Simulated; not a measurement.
**MgO (Fm-3m): least direct gap against volume**

The cell of MgO (Fm-3m) is scaled evenly and the response computed anew at each volume, on one mesh.

The structure is cubic, space group Fm-3m (No. 225). The conventional cell has a = 4.217 Å, b = 4.217 Å, c = 4.217 Å, α = 90.00°, β = 90.00°, γ = 90.00°. Around Mg on site a lie 6 O at 2.11 Å. O on site b has 6 Mg at 2.11 Å as nearest neighbours.

Method: PBE, independent particles, k-mesh 10×10×10 with interpolation inside its cells, Gaussian parameter 0.1 eV.

Launch of the response step: `dft run input.yaml --threads 4 --pin off --max-ram 8192MiB --backend cpu --events-out ev --progress --plain --runs-dir out`. The series took 15 s in all, on 4 threads of Intel(R) Xeon(R) Platinum 8488C (Sapphire Rapids), with other jobs on the host.

| V/V₀ | V (Å³, primitive cell) | least direct gap (eV) |
| --- | --- | --- |
| 0.94 | 17.62 | 5.331 |
| 0.96 | 18.00 | 5.114 |
| 0.98 | 18.37 | 4.907 |
| 1.00 | 18.75 | 4.709 |
| 1.02 | 19.12 | 4.520 |
| 1.04 | 19.50 | 4.338 |
| 1.06 | 19.87 | ? |

For small changes the quantity should be close to linear in ln V.

Working, on the rows shown:

| x = ln(V/V₀) | y = least direct gap |
| --- | --- |
| -0.0618754 | 5.331 |
| -0.040822 | 5.114 |
| -0.0202027 | 4.907 |
| 0 | 4.709 |
| 0.0198026 | 4.52 |
| 0.0392207 | 4.338 |

Means: x̄ = -0.010646, ȳ = 4.8198. Σ(x − x̄)(y − ȳ) = -0.07023, Σ(x − x̄)² = 0.007154. Slope = -0.07023 / 0.007154 = -9.818; intercept = ȳ − slope · x̄ = 4.7153. The line misses the rows shown by at most 0.0082 eV.

**Question.** Predict the last column of the withheld row from the fit.

**Answer.** At x = 0.058269 the line gives y = 4.1432 eV. The run gave 4.167 eV, so the extrapolation is off by 0.024 eV, 2 % of the range in the table.

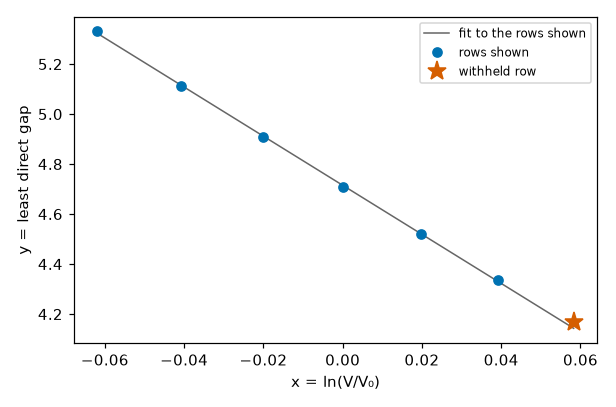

Between the rows on either side of x = 0 the slope is (4.52 − 4.907) / (0.019803 − (-0.020203)) = -9.674. That is a volume deformation potential of -9.7 eV: the least direct gap on this mesh widens by 97 meV for each per cent of compression. The cell comes from an older database entry, whose edges can be off by a per cent or so. PBE gaps are as a rule too small.
